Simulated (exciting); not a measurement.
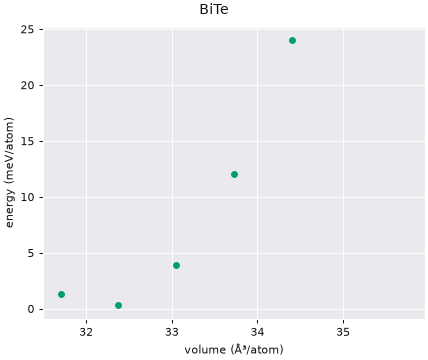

The plot gives the computed energy against volume for BiTe, space group R-3m (No. 166).

The given structure:
```
CELL_PARAMETERS angstrom
2.42271 1.39875 3.31729
-2.42271 1.39875 3.31729
0.00000 -2.79750 3.31729
ATOMIC_POSITIONS crystal
Bi 0.50000 0.50000 0.50000
Te 0.00000 0.00000 0.00000
```

Computed with exciting sodium: all-electron LAPW DFT, no spin polarisation; energies at scaled volumes of the given cell, shape and fractions fixed, counted from the fit's minimum, third-order Birch-Murnaghan fit. Level: PBEsol.

k mesh 7×7×7; occupations Fermi–Dirac; smearing width 0.05 eV; potentials all electron LAPW+lo, shipped species files; program settings rgkmax 9.

The points at volume 35.07 Å³/atom and 35.75 Å³/atom are left out of the plot. What values does the calculation give there?

| volume (Å³/atom) | energy (meV/atom) |
| --- | --- |
| 35.07 | 39.08 |
| 35.75 | 57.10 |

Limits of the calculation: spin-orbit coupling left out, heavy elements; shape and atomic fractions are frozen while scaling, which makes layered, chain and framework solids too stiff.

Time and hardware: 7 of the runs behind this (PBEsol equation of state; inputs of 2 atoms) took 2.1 to 2.8 min of wall time each (median 2.2 min), on one thread of Intel Xeon Platinum 8559C (Emerald Rapids). Launch command: `OMP_NUM_THREADS=1 exciting_smp`. The hosts were shared with other jobs.
